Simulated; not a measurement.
## AlRu (Pm-3m): vibrational entropy S against temperature, fitted and tested on a withheld row

System: AlRu (Pm-3m), 1 Al and 1 Ru in the cell. Cell as run: a = 2.976, b = 2.976, c = 2.976 Å, angles 90.0, 90.0, 90.0°, 2 atoms. From the study “AlRu (Pm-3m): phonons and vibrational spectra”.

Method: DFT PBEsol, scalar-relativistic, plane waves, PAW; PAW set soft_1. Settings shared by all rows: cutoff 420 eV, 16×16×16 k-mesh, 4×4×4 q-mesh, Methfessel-Paxton occupations, smearing width 0.2 eV, PAW set soft 1. The phonon runs are without spin polarisation, although the cell has an odd electron count. These are harmonic frequencies at zero temperature: anharmonic shifts, linewidths and thermal expansion are left out.

Harmonic thermodynamic functions per atom, from the density of states. Interpolated from a 4×4×4 q mesh.

Results; the value marked ? is withheld:

| temperature (K) | vibrational entropy S (J/mol-atom/K) |
| --- | --- |
| 0 | 0.00 |
| 50 | 1.27 |
| 100 | 6.18 |
| 200 | 16.94 |
| 300 | 25.41 |
| 400 | 31.96 |
| 500 | 37.23 |
| 600 | 41.61 |
| 700 | ? |
| 800 | 48.62 |
| 900 | 51.51 |
| 1000 | 54.11 |

Q: Fit the rows given and predict the vibrational entropy S at temperature = 700 K.

**Law.** At high temperature the harmonic entropy is S = 3R [ln(T/θ₀) + 1] + b/T², with kθ₀ the geometric mean of ħω, so S − 3R ln T is a straight line in 1/T² (3R = 24.943 J/(mol K), T in K). Only rows from 300 K up are used. In symbols, S − 3R ln T = c0 + c1 (10⁴/T²), with vibrational entropy S in J/mol-atom/K.

**Fit.** Least squares on 7 rows: the means are 0.0399084 for 10⁴/T² and -117.794 for S − 3R ln T; the sums about the means are Sxx = 0.00797109 and Sxy = 0.105208. So c1 = Sxy/Sxx = 13.1987 and c0 = -117.794 − c1 × 0.0399084 = -118.321.

| temperature (K) | 10⁴/T² | S − 3R ln T | computed | fit | computed − fit |
| --- | --- | --- | --- | --- | --- |
| 300 | 0.11111 | -116.8617 | 25.41 | 25.417 | -0.007 |
| 400 | 0.0625 | -117.4875 | 31.96 | 31.951 | 0.009 |
| 500 | 0.04 | -117.7835 | 37.23 | 37.220 | 0.010 |
| 600 | 0.027778 | -117.9512 | 41.61 | 41.607 | 0.003 |
| 800 | 0.015625 | -118.1169 | 48.62 | 48.622 | -0.002 |
| 900 | 0.012346 | -118.1649 | 51.51 | 51.517 | -0.007 |
| 1000 | 0.01 | -118.1929 | 54.11 | 54.114 | -0.004 |

The intercept is 3R (1 − ln θ₀), so θ₀ = exp(1 − c0/3R) = 312 K, or 217 cm⁻¹.

**Prediction.** At temperature = 700 K, 10⁴/T² = 0.020408, the fit gives S − 3R ln T = -118.0516, so the law predicts 45.355 J/mol-atom/K. The computed value is 45.36 J/mol-atom/K, within one unit of its last digit of the prediction. The row lies between fitted rows, so this is an interpolation.

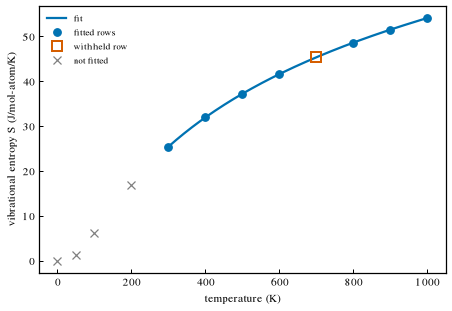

The rows, the fitted law and the withheld row.

Run time: 4.4 min on 4 threads of Arm Neoverse V1, shared host (DFPT phonons, PBEsol, AlRu, 2 atoms, k-mesh 16×16×16, cutoff 420 eV, q-mesh 4×4×4).

[Hosts, paths, dates, database ids (printed as entryN), source tags and the programs' standing remarks are cut or masked in the printed files.]
